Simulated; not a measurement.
# Al vacancy in AlH₃: how the atoms around it move

An Al vacancy in AlH₃, a crystal with space group Fd3̄m: charge state −2, in a supercell of 63 atoms whose total spin moment was set to 1 μB. The atoms were relaxed with PBEsol.

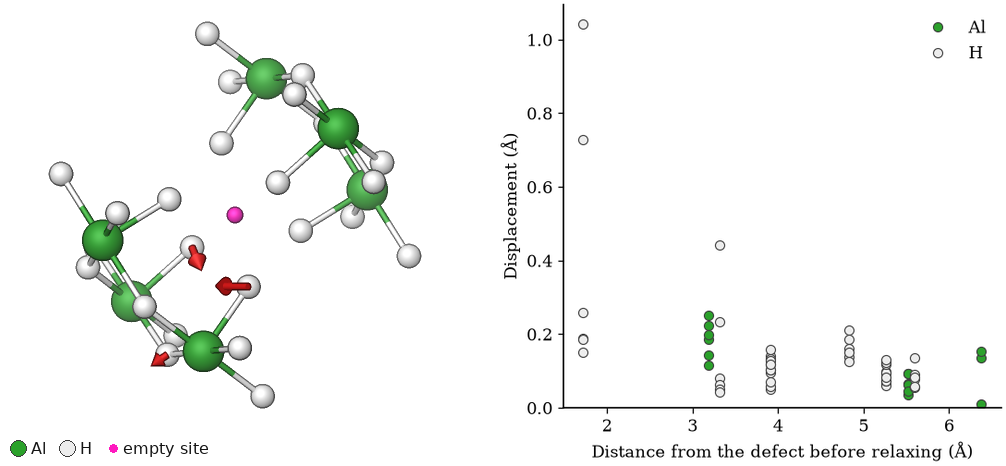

Left: the surroundings of the defect before relaxing, with arrows that show the displacements. Right: how far each atom moves.

The nearest neighbours of the empty site are six H. Some of them move toward it and others away: H from 1.72 Å to 1.56–1.91 Å. Most of their motion is sideways: the closest two of them approach each other from 2.36 to 0.90 Å. The largest displacement is 1.04 Å; beyond 4.5 Å, half the shortest distance between a defect and its periodic image, no atom moves by more than 0.22 Å.

The run (relaxation of atoms, PBEsol, spin-polarised, Al5H16, 63 atoms, charge -2, k-mesh 1×1×1, cutoff 420 eV) took 3.3 min on 2 threads of Arm Neoverse V1, shared host.
